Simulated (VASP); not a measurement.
# W₂B: crystal structure

W₂B, tetragonal, space group I4/mcm (No. 140), with a = 5.515 Å and c = 4.716 Å. Cell and atoms were relaxed with LDA in VASP.

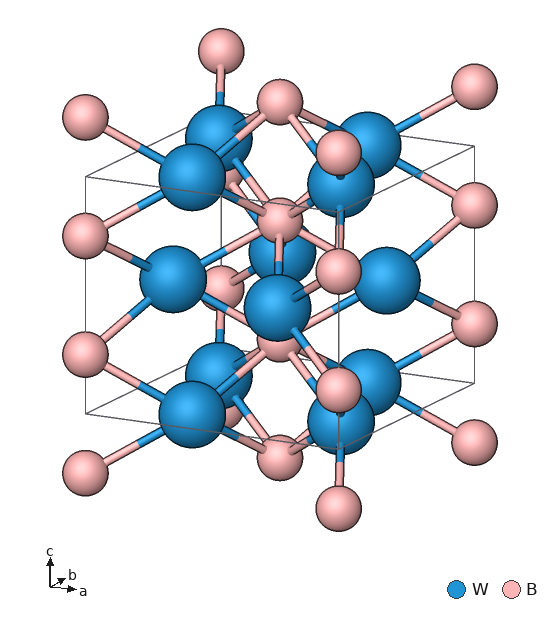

Thin lines mark the conventional cell. Atoms beyond the cell are drawn where they complete the neighbours of those inside.

## Questions

1. How many B atoms surround each W, and how far away?
2. And seen from B: to which atoms is it bound?
3. Which formula do these two numbers give?

## Answers

1. Four B, 2.37 Å away.
2. To eight W.
3. Each W has 4 bonds to B and each B has 8 to W, so there are 4/8 B for each W: W₂B.

Measured cost: 23 s on 4 MPI ranks of Intel Xeon 6975P-C (Granite Rapids), shared host (VASP, cell relaxation, LDA, BW2, 6 atoms, k-mesh 5×5×5, cutoff 520 eV).
